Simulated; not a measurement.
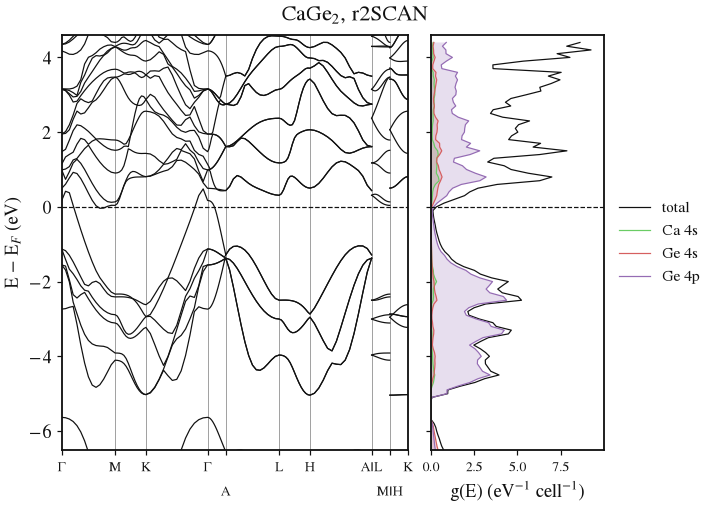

Band structure and density of states. Energies are counted from the Fermi level. The partial curves are projected on Löwdin-orthogonalised atomic shells; they sum to less than the total at higher energies, where shells without a projector contribute.

The material is CaGe2, space group P6_3mc, 6 atoms in the cell; a = 4.00 Å, b = 4.00 Å, c = 10.16 Å, α = 90.00°, β = 90.00°, γ = 120.00°.

Computed with an electronic-structure code: DFT r2SCAN, scalar-relativistic, plane waves, PAW, no spin polarisation, 12×12×4 k mesh, 500 eV cutoff.

Question: Does this material conduct, going by its bands?

Answer: A metal: bands cross the Fermi level along this path.

Question: By band count a gap could open at this filling. What closes it?

Answer: The last band that the electron count would fill rises to 0.48 eV above the Fermi level between K and Γ, leaving holes there, and the next band dips to 0.04 eV below it between Γ and M, holding electrons: an overlap of 0.52 eV.

Question: What is the density of states at the Fermi level?

Answer: The density of states at the Fermi level isn't well fixed here: it changes fast, and within 0.3 eV it runs from 0.12 to 1.9 per eV and cell.

Question: Which levels at Γ lie nearest to the Fermi level?

Answer: At Γ the nearest levels lie 1.13 eV below and 0.17 eV above the Fermi level.

The r2SCAN single point behind this (6 atoms in its input) took 5.6 min of wall time on one thread of Arm Neoverse V2. Command: `dft run input.yaml --threads 1 --pin off --max-ram 2560MiB --backend cpu --events-out ev --progress --plain --runs-dir out`. The host was shared, so the time is rough. The program was a development build.
